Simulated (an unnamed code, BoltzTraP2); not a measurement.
**Band extrema and thermoelectric coefficients of NaCoO2**

How do electrons and holes move in NaCoO2? Find the band edges, their curvature and the transport coefficients against doping.

Main program and level: unnamed code; DFT PBEsol, scalar-relativistic, plane waves, PAW.

## (1) Starting point

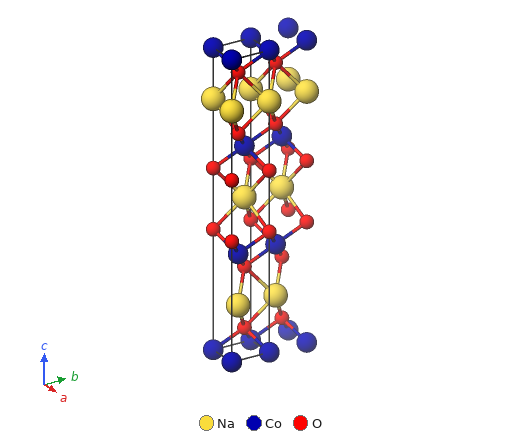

The starting structure, seen slightly off an axis (sodium yellow, cobalt blue, oxygen red). 1×2×1 cells are drawn. This picture shows the conventional cell, with its axes. Bonds to atoms that aren't drawn are left out. Some periodic images of atoms are drawn too.

## (2) A first look on a coarse mesh

A cheap first run: it tells metal from semiconductor and sets the mesh and the occupations of what follows.

input.yaml

```yaml
crystal:
  lattice:
    - [1.50955, 0.871539, 5.472544]
    - [-1.50955, 0.871539, 5.472544]
    - [0.0, -1.743078, 5.472544]
  atoms:
    - { symbol: Na, position: [0.831025, 0.831025, 0.831025] }
    - { symbol: Co, position: [0.000565, 0.000565, 0.000565] }
    - { symbol: O, position: [0.601672, 0.601672, 0.601672] }
    - { symbol: O, position: [0.399094, 0.399094, 0.399094] }
kpoints:
  mp_grid: { grid: [9, 9, 9] }
hamiltonian:
  xc: pbesol
scf:
  occupations: { method: gaussian, width: 0.1 }
output:
  forces: true
  stress: true
  eigenvalues: true
```

Launch:

```sh
$ dft run input.yaml --threads 2 --pin off --max-ram 5120MiB --backend cpu --events-out ev --progress --plain --runs-dir out
```

Numbers of over 12 decimals in the logs are rounded to 6 here.

Output:

```text
basis.fft_grid_basis auto: the FFT boxes are laid along the combinations [[1, 0, -1], [0, 1, -1], [0, 0, 1]] of the cell's own vectors, 3.019, 3.019 and 5.743 Å long. The dense box has 24×24×40 points. Along the cell's own vectors, as sized, it would have 40×40×40, 2.78 times as many. Of the 6 symmetry operations that the crystal satisfies within crystal.symmetry.tolerance (time reversal apart; of a slab, those that  [...]
Engine: dft, x86_64-unknown-linux-gnu
Pseudopotentials: kind: paw
Pseudopotential: Na, paw, valence charge 9, recommended cutoff 420 eV (normal), Na.paw
Pseudopotential: Co, paw, valence charge 17, recommended cutoff 420 eV (normal), Co.paw
Pseudopotential: O, paw, valence charge 6, recommended cutoff 420 eV (normal), O.paw
Functional definition: PBEsol
  exchange = pbesol_x
  correlation = pbesol_c
Crystal: 4 atoms, lattice volume = 43.199 Å³
Basis set: ecut = 420 eV, 817 PW (Γ), FFT grids on a1−a3, a2−a3, a3, exchange–correlation on 48×48×80 points (8 copies of the dense FFT grid, shifted against one another)
Bands: 23, of which v1, the nominal top of the filled ones, is band 19 counted from 1 (18 counted from 0)
Symmetry: 6 space group operations
Space group: R3m (ITA 160), of the structure as read, at distance tolerance 3.5e-5 Å
k-points: 85 of 729 (time reversal used)
Non-local potential: Na, projectors of the file, l = 0: 3, l = 1: 2, l = 2: 1
Non-local potential: Co, projectors of the file, l = 0: 3, l = 1: 2, l = 2: 3, l = 3: 1
Non-local potential: O, projectors of the file, l = 0: 2, l = 1: 2, l = 2: 1
PAW form: soft (Blöchl's): semilocal exchange-correlation on the pseudo side does not see the compensation charge
PAW frozen core: Na, regenerated for the run's functional, and the local potential with it (the file was generated under x = pbe(κ = 0.804, μ = 0.219515), c = pbe(β = 0.066725))
PAW frozen core: Co, regenerated for the run's functional, and the local potential with it (the file was generated under x = pbe(κ = 0.804, μ = 0.219515), c = pbe(β = 0.066725))
PAW frozen core: O, regenerated for the run's functional, and the local potential with it (the file was generated under x = pbe(κ = 0.804, μ = 0.219515), c = pbe(β = 0.066725))
PAW one-centre angular grid: Na, 110 points (default); XC on 64 Gauss nodes
PAW one-centre angular grid: Co, 590 points (default); XC on 64 Gauss nodes
PAW one-centre angular grid: O, 110 points (default); XC on 64 Gauss nodes
Initial density: superposition of atomic densities (neutral atoms: chi_scale 0, normalization atom), corrected by the library's trained network
Initial wavefunctions: pseudopotential atomic-orbital guess
Functional: x = pbesol(κ = 0.804, μ = 0.123457), c = pbesol(β = 0.046)
SCF iter   1: F=—  HF=-7690.239612 eV  |F-HF|=—  |Δ(HF+E_count)|=         —  Δρ=1.54e-2  dr2=7.71e-2  ethr=1.77e-3  ⟨swp⟩=5.4  Hψ=7168  notcnv=0
preconditioner: auto → none  [insulator: Δε(μ)=0.634 eV  Ē_g=13.522 eV  σ=0.100 eV  W_gap=1.00  n_scr=16 (ndim 8)  ℏωp=29.9 eV  f_vac=0.080  D(μ)=0.00/eV (n_scr^D=0)  ε∞_Penn≈5.9]
SCF iter   2: F=—  HF=-7690.241371 eV  |F-HF|=—  |Δ(HF+E_count)|=   1.76e-3  Δρ=2.34e-2  dr2=1.95e-1  ethr=2.03e-4  ⟨swp⟩=2.0  Hψ=3905  notcnv=0  recentre
SCF iter   3: F=—  HF=-7690.226706 eV  |F-HF|=—  |Δ(HF+E_count)|=   1.47e-2  Δρ=1.26e-2  dr2=6.06e-2  ethr=2.03e-4  ⟨swp⟩=2.0  Hψ=3147  notcnv=0
SCF iter   4: F=—  HF=-7690.219549 eV  |F-HF|=—  |Δ(HF+E_count)|=   7.16e-3  Δρ=1.69e-3  dr2=5.08e-4  ethr=1.60e-4  ⟨swp⟩=2.0  Hψ=2799  notcnv=0
SCF iter   5: F=—  HF=-7690.219683 eV  |F-HF|=—  |Δ(HF+E_count)|=   1.34e-4  Δρ=1.22e-3  dr2=8.23e-4  ethr=1.34e-6  ⟨swp⟩=2.4  Hψ=3128  notcnv=0
SCF iter   6: F=—  HF=-7690.219585 eV  |F-HF|=—  |Δ(HF+E_count)|=   9.83e-5  Δρ=2.99e-4  dr2=3.55e-5  ethr=1.34e-6  ⟨swp⟩=2.1  Hψ=2282  notcnv=0
SCF iter   7: F=—  HF=-7690.219577 eV  |F-HF|=—  |Δ(HF+E_count)|=   7.50e-6  Δρ=9.32e-5  dr2=2.34e-6  ethr=9.34e-8  ⟨swp⟩=2.1  Hψ=2328  notcnv=0
SCF iter   8: F=—  HF=-7690.219577 eV  |F-HF|=—  |Δ(HF+E_count)|=   2.09e-8  Δρ=2.33e-5  dr2=1.53e-7  ethr=6.15e-9  ⟨swp⟩=1.0  Hψ=1955  notcnv=0
SCF iter   9: F=-7690.219578 eV  HF=-7690.219578 eV  |F-HF|=1.78e-9  |Δ(HF+E_count)|=   1.72e-8  Δρ=3.75e-6  dr2=1.69e-9  ethr=2.63e-10  ⟨swp⟩=4.0  Hψ=6420  notcnv=0
SCF 1 converged in 9 iterations: F = -7690.219578 eV  dr2 = 1.69e-9
  greatest PAW one-centre occupation: 1.000 electrons in one spin orbital (limit 2), on the Co atom at site 1 (counted from 0), in its partial waves of l = 1
SCF converged after 9 iterations
Free energy (F): -7690.219578 eV
Harris-Foulkes:  -7690.219578 eV  (|F-HF|=1.78e-9)
Internal energy: -7690.219577 eV  (E = F + TS)
E sigma→0 (E₀):  -7690.219577 eV
Entropy (-TS):   -0.000000 eV (-0.000 meV/atom)
Fermi energy:    8.898187 eV
--- Per-component energies (eV) ---
  E_band       = -570.918975
  E_kinetic    = 911.581732
  E_local      = -5666.512683  (includes V_loc(G=0)·N_el)
  E_nonlocal   = 668.852722
  E_hartree    = 2270.460400
  E_xc         = -338.545085
  E_vxc        = -436.784007  (∫ρ·V_xc dr)
  E_paw        = -2036.179104  (= ΣΔE_a)
  E_vpaw       = -588.984338  (= ΣTr[D̂ρ^β])
  E_aug_tail   = 0.005008  (compensation charges beyond the density's cutoff)
  E_ewald      = -3500.196257
  E_core_change = 0.313689  (= ΣΔE_core)
  E_smearing   = -0.000000  (= −TS)
  E_closure    = -0.000000  (closes the sum)
  Σ components = -7690.219578   (vs F -7690.219578, Δ=0.00e0)
--- Forces (eV/Å), atoms counted from 1 ---
  atom   1  Na     0.00000000     0.00000000    -0.09698416
  atom   2  Co     0.00000000     0.00000000     0.06842389
  atom   3  O      0.00000000     0.00000000     1.76910290
  atom   4  O      0.00000000     0.00000000    -1.74053707
  max |Σ_I F_I| component: 5.56e-6 eV/Å
--- Stress (GPa, compression-positive) ---
      -21.743637       0.000000       0.000000
        0.000000     -21.743637       0.000000
        0.000000       0.000000     -19.337119
  P = ⅓ Tr σ = -20.9415 GPa (-209.415 kbar)
--- Band table (eV; the first three rows and the last of 85) ---
  k-point 0: bands = [... 15 lower, 6.7223, 7.6950, 7.6950, 8.2720, 10.1355, 10.1355, 11.5843, 16.0382]
  k-point 1: bands = [... 15 lower, 6.6515, 7.8108, 7.9346, 8.3393, 9.8716, 10.0740, 12.1382, 16.5367]
  k-point 2: bands = [... 15 lower, 6.6412, 7.8255, 8.2082, 8.4209, 9.5380, 9.9789, 13.2826, 17.3644]
  k-point 84: bands = [... 15 lower, 6.4572, 7.8082, 7.9389, 8.5145, 9.7461, 10.0512, 13.6683, 14.7108]
```

Run time: 2.5 s. Hardware: 2 threads of Intel Xeon Platinum 8488C (Sapphire Rapids), shared host; peak memory 0.42 GiB; 4.9 s of CPU time.

This run has no spin polarisation, although Co can carry a moment.

Numbers from this step:

```yaml
free_energy: -7690.2196 eV
pressure: -20.94 GPa
energy_per_atom: -1922.5549 eV
volume_per_atom: 10.80 Å³
vbm_k: 0.2222, 0.4444, 0.4444
cbm_k: 0.2222, 0.4444, 0.4444
gap_on_the_ground_state_mesh: 0.6389 eV
direct_gap_on_the_ground_state_mesh: 0.6389 eV
```

Force by atom:

| atom | x (eV/Å) | y (eV/Å) | z (eV/Å) | size |
| --- | --- | --- | --- | --- |
| Na1 | 0.00 | 0.00 | -0.10 | 0.10 |
| Co2 | 0.00 | 0.00 | 0.07 | 0.07 |
| O3 | 0.00 | 0.00 | 1.77 | 1.77 |
| O4 | 0.00 | 0.00 | -1.74 | 1.74 |

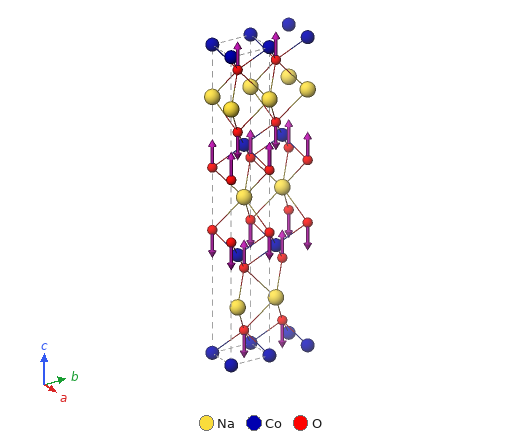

Force as arrows, the longest 1.77 eV/Å. Bonds to atoms that aren't drawn are left out. 1×2×1 conventional cells are drawn. Some periodic images of atoms are drawn too.

The cell starts stretched (-20.9 GPa), and the mesh shows a gap of 0.64 eV.

## (3) Rough relaxation

The start is far from rest, so a rough relaxation on the coarse mesh comes first.

Changes to input.yaml since step 2:

```diff
@@ -20 +20,6 @@
   eigenvalues: true
+relax:
+  adjacent_minimum: "off"
+  f_tol: 0.05
+  max_steps: 80
+  cell: { stress_tol: 0.5 }
```

Output:

```text
[...]
Crystal: 4 atoms, lattice volume = 43.199 Å³
Basis set: ecut = 420 eV, 817 PW (Γ), FFT grids on a1−a3, a2−a3, a3, exchange–correlation on 48×48×80 points (8 copies of the dense FFT grid, shifted against one another)
Bands: 23, of which v1, the nominal top of the filled ones, is band 19 counted from 1 (18 counted from 0)
Symmetry: 6 space group operations
[...]
k-points: 85 of 729 (time reversal used)
[...]
SCF iter   1: F=—  HF=-7690.239612 eV  |F-HF|=—  |Δ(HF+E_count)|=         —  Δρ=1.54e-2  dr2=7.71e-2  ethr=1.77e-3  ⟨swp⟩=5.4  Hψ=7168  notcnv=0
[...]
SCF iter   9: F=-7690.219578 eV  HF=-7690.219578 eV  |F-HF|=1.78e-9  |Δ(HF+E_count)|=   1.72e-8  Δρ=3.75e-6  dr2=1.69e-9  ethr=2.63e-10  ⟨swp⟩=4.0  Hψ=6421  notcnv=0
SCF 1 converged in 9 iterations: F = -7690.219578 eV  dr2 = 1.69e-9
[...]
relax step   1: F+E_penalty+E_count = -7690.21957751 eV  Δ(F+E_penalty+E_count) = +0.000e0 eV  max|allowed force component| = 1.769e0 eV/Å  Δτ_max = 0.0000 Å  P = -20.941 GPa  Ω = 43.199 Å³  (9 SCF iters, dr2 threshold 1.00e-7 eV, accepted)
Crystal: 4 atoms, lattice volume = 40.293 Å³
Basis set: ecut = 420 eV, 791 PW (Γ), FFT grids on a1−a3, a2−a3, a3, exchange–correlation on 48×48×80 points (8 copies of the dense FFT grid, shifted against one another)
[...]
iter 1 solved again at ethr=8.30e-5 eV; its pass at ethr=3.10e-3 eV (dr2=3.15e-2 eV) is discarded
[...]
SCF iter   8: F=-7690.635679 eV  HF=-7690.635679 eV  |F-HF|=4.44e-8  |Δ(HF+E_count)|=   1.48e-6  Δρ=2.38e-5  dr2=6.03e-8  ethr=1.05e-9  ⟨swp⟩=3.1  Hψ=8129  notcnv=0
SCF 2 converged in 8 iterations: F = -7690.635679 eV  dr2 = 6.03e-8
relax step   2: F+E_penalty+E_count = -7690.63567893 eV  Δ(F+E_penalty+E_count) = -4.161e-1 eV  max|allowed force component| = 9.513e-1 eV/Å  Δτ_max = 0.0372 Å  P = -11.976 GPa  Ω = 40.293 Å³  energy of the carried Pulay correction = +1.185e-2 eV  (8 SCF iters, dr2 threshold 4.00e-7 eV, accepted)
Crystal: 4 atoms, lattice volume = 36.922 Å³
Basis set: ecut = 420 eV, 725 PW (Γ), FFT grids on a1−a3, a2−a3, a3, exchange–correlation on 48×48×80 points (8 copies of the dense FFT grid, shifted against one another)
[...]
SCF iter   9: F=-7690.760785 eV  HF=-7690.760785 eV  |F-HF|=2.07e-8  |Δ(HF+E_count)|=   8.10e-8  Δρ=1.05e-5  dr2=2.62e-8  ethr=1.05e-9  ⟨swp⟩=3.0  Hψ=7277  notcnv=0
SCF 3 converged in 9 iterations: F = -7690.760785 eV  dr2 = 2.62e-8
relax step   3: F+E_penalty+E_count = -7690.76078519 eV  Δ(F+E_penalty+E_count) = -1.251e-1 eV  max|allowed force component| = 4.159e-1 eV/Å  Δτ_max = 0.0390 Å  P = +5.192 GPa  Ω = 36.922 Å³  energy of the carried Pulay correction = +2.668e-2 eV  (9 SCF iters, dr2 threshold 4.00e-7 eV, accepted)
[...]
relax step   4: F+E_penalty+E_count = -7690.77537347 eV  Δ(F+E_penalty+E_count) = -1.459e-2 eV  max|allowed force component| = 5.618e-2 eV/Å  Δτ_max = 0.0160 Å  P = -0.115 GPa  Ω = 37.684 Å³  energy of the carried Pulay correction = +2.322e-2 eV  (7 SCF iters, dr2 threshold 4.00e-7 eV, accepted)
[...]
relax step   5: F+E_penalty+E_count = -7690.77558989 eV  Δ(F+E_penalty+E_count) = -2.164e-4 eV  max|allowed force component| = 1.052e-2 eV/Å  Δτ_max = 0.0034 Å  P = +0.038 GPa  Ω = 37.704 Å³  energy of the carried Pulay correction = +2.313e-2 eV  (6 SCF iters, dr2 threshold 1.97e-7 eV, accepted)
[...]
relax step   6: F+E_penalty+E_count = -7690.76316832 eV  Δ(F+E_penalty+E_count) = +1.242e-2 eV  max|allowed force component| = 9.559e-3 eV/Å  Δτ_max = 0.0000 Å  P = -0.518 GPa  Ω = 37.704 Å³  stress off target by 5.43e-1 GPa  SCF on the basis re-selected at this cell (its energy is not comparable with the rows above)  (7 SCF iters)
[...]
relax step   7: F+E_penalty+E_count = -7690.76394376 eV  Δ(F+E_penalty+E_count) = -7.754e-4 eV  max|allowed force component| = 2.739e-3 eV/Å  Δτ_max = 0.0014 Å  P = +0.008 GPa  Ω = 37.583 Å³  energy of the carried Pulay correction = +5.834e-4 eV  (6 SCF iters, dr2 threshold 4.00e-7 eV, accepted)
[...]
SCF iter   6: F=-7690.763432 eV  HF=-7690.763432 eV  |F-HF|=2.91e-11  |Δ(HF+E_count)|=  5.98e-10  Δρ=5.39e-7  dr2=7.62e-11  ethr=1.05e-11  ⟨swp⟩=4.0  Hψ=6273  notcnv=0
SCF 8 converged in 6 iterations: F = -7690.763432 eV  dr2 = 7.62e-11
relax step   8: F+E_penalty+E_count = -7690.76343186 eV  Δ(F+E_penalty+E_count) = +5.119e-4 eV  max|allowed force component| = 2.741e-3 eV/Å  Δτ_max = 0.0000 Å  P = -0.011 GPa  Ω = 37.583 Å³  stress off target by 1.89e-2 GPa  SCF on the basis re-selected at this cell (its energy is not comparable with the rows above)  (6 SCF iters)
[...]
SCF converged after 6 iterations
Free energy (F): -7690.763432 eV
[...]
Internal energy: -7690.763432 eV  (E = F + TS)
E sigma→0 (E₀):  -7690.763432 eV
Fermi energy:    11.472151 eV
[...]
--- Forces (eV/Å), atoms counted from 1 ---
  atom   1  Na     0.00000000     0.00000000    -0.00014275
  atom   2  Co    -0.00000000     0.00000000    -0.00242658
  atom   3  O      0.00000000     0.00000000    -0.00017271
  atom   4  O     -0.00000000    -0.00000000     0.00274044
  max |Σ_I F_I| component: 1.60e-6 eV/Å
--- Stress (GPa, compression-positive) ---
       -0.018895       0.000000      -0.000000
        0.000000      -0.018895      -0.000000
       -0.000000      -0.000000       0.004988
  P = ⅓ Tr σ = -0.0109 GPa (-0.109 kbar)
--- Band table (eV; the first three rows and the last of 85) ---
  k-point 0: bands = [... 15 lower, 8.6757, 9.7969, 9.7969, 10.7148, 13.0801, 13.0801, 14.3176, 19.0906]
  k-point 1: bands = [... 15 lower, 8.5614, 9.9911, 10.1233, 10.7669, 12.7397, 12.9929, 14.8212, 19.6423]
  k-point 2: bands = [... 15 lower, 8.6350, 10.0771, 10.4791, 10.8154, 12.2866, 12.8581, 15.8428, 20.7360]
  k-point 84: bands = [... 15 lower, 8.3082, 9.9778, 10.1273, 11.0073, 12.5989, 12.9716, 16.1446, 18.3935]
--- Relaxed structure (6 steps of the walk, 6 accepted, 2 SCFs on fresh bases) ---
  F+E_penalty+E_count = -7690.76343186 eV   max|allowed force component| = 2.741e-3 eV/Å   (the final SCF, on the basis selected at the relaxed cell)
  cell:  # Å, volume = 37.5829 Å³
    - [1.436444, 0.829331, 5.258020]
    - [-1.436444, 0.829331, 5.258020]
    - [0, -1.658663, 5.258020]
  atoms:
    - { symbol: Na, position: [0.830379, 0.830379, 0.830379] }
    - { symbol: Co, position: [0.000884217, 0.000884217, 0.000884217] }
    - { symbol: O, position: [0.605493, 0.605493, 0.605493] }
    - { symbol: O, position: [0.395600, 0.395600, 0.395600] }
```

Wall time 22 s (2 threads); peak memory 0.48 GiB.

Relaxation path:

| step | energy less that of the first step (eV) | largest force component (eV/Å) | pressure (GPa) | volume (Å³) |
| --- | --- | --- | --- | --- |
| 1 | 0.0000 | 1.7691 | -20.94 | 43.20 |
| 2 | -0.4161 | 0.9513 | -11.98 | 40.29 |
| 3 | -0.5412 | 0.4159 | 5.19 | 36.92 |
| 4 | -0.5558 | 0.0562 | -0.11 | 37.68 |
| 5 | -0.5560 | 0.0105 | 0.04 | 37.70 |
| 6* | -0.5436 | 0.0096 | -0.52 | 37.70 |
| 7 | -0.5444 | 0.0027 | 0.01 | 37.58 |
| 8* | -0.5439 | 0.0027 | -0.01 | 37.58 |

Relaxation steps marked * repeat the geometry before them on a plane-wave basis chosen anew for their cell, so energy and pressure can jump there.

The run keeps the 6 symmetry operations that it works with, so distortions that break them were not tested.

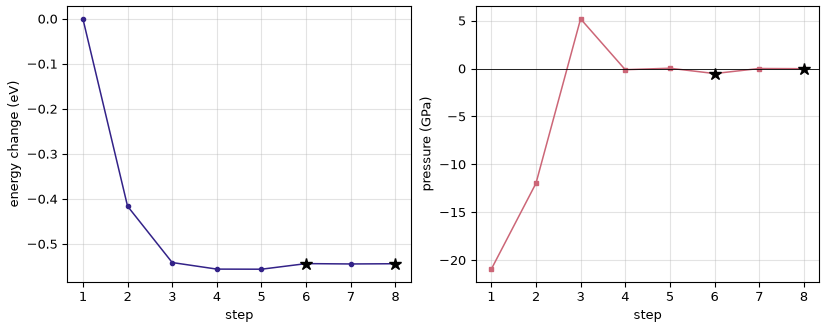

Energy and pressure along the relaxation. Stars mark steps on a basis chosen anew.

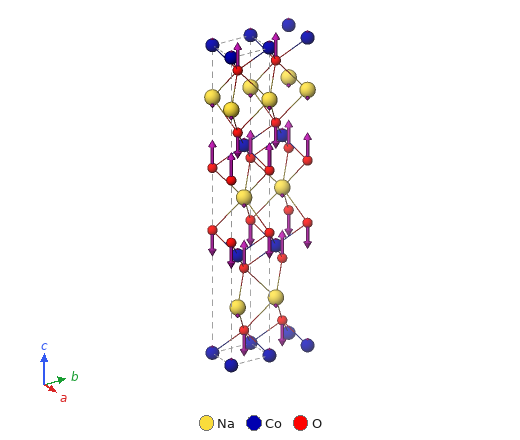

Displacements in the relaxation, exaggerated, measured against the changing cell; the longest in the cell stands for 0.06 Å. Bonds to atoms that aren't drawn are left out. 1×2×1 conventional cells are drawn. Some periodic images of atoms are drawn too.

| conventional cell, symmetrised | before | after | change |
| --- | --- | --- | --- |
| a (Å) | 3.019 | 2.873 | -4.8 % |
| b (Å) | 3.019 | 2.873 | -4.8 % |
| c (Å) | 16.418 | 15.774 | -3.9 % |
| volume (Å³/atom) | 10.80 | 9.40 | -13.0 % |

The atoms that moved most (Å, as changes of fractional coordinates times the final cell):

| atom | dx | dy | dz | length |
| --- | --- | --- | --- | --- |
| O3 | 0.000 | 0.000 | 0.060 | 0.060 |
| O4 | 0.000 | 0.000 | -0.055 | 0.055 |
| Na1 | 0.000 | 0.000 | -0.010 | 0.010 |
| Co2 | 0.000 | 0.000 | 0.005 | 0.005 |

Final coordinates:

```cif
data_structure
_symmetry_space_group_name_H-M 'P 1'
_symmetry_Int_Tables_number 1
_cell_length_a 5.5134
_cell_length_b 5.5134
_cell_length_c 5.5134
_cell_angle_alpha 30.204
_cell_angle_beta 30.204
_cell_angle_gamma 30.204
_cell_volume 37.58
loop_
_atom_site_label
_atom_site_type_symbol
_atom_site_fract_x
_atom_site_fract_y
_atom_site_fract_z
_atom_site_occupancy
Na1 Na 0.83038 0.83038 0.83038 1
Co2 Co 0.00088 0.00088 0.00088 1
O3 O 0.60549 0.60549 0.60549 1
O4 O 0.39560 0.39560 0.39560 1
```

Numbers from this step:

```
free energy                         : -7690.7634 eV
pressure                            : -0.01093 GPa
energy per atom                     : -1922.6909 eV
volume per atom                     : 9.396 Å³
VBM k                               : 0.3333, 0.4444, -0.4444
gap on the ground-state mesh        : 0.9101 eV
direct gap on the ground-state mesh : 0.9201 eV
```

The relaxation ends with a largest force component of 0.0027 eV/Å and a pressure of -0.01 GPa.

[end of part 1 of 4]

[Launcher and loader lines and one remark on files are left out of these logs.]

[Logs are printed without paths, hosts, clocks, repeated set-up lines and the standing remarks that a program may print on its own settings, such as how far it seeks lower states.]

[Hosts, paths, dates, database ids (printed as entryN), source tags and the programs' standing remarks are cut or masked in the printed files.]
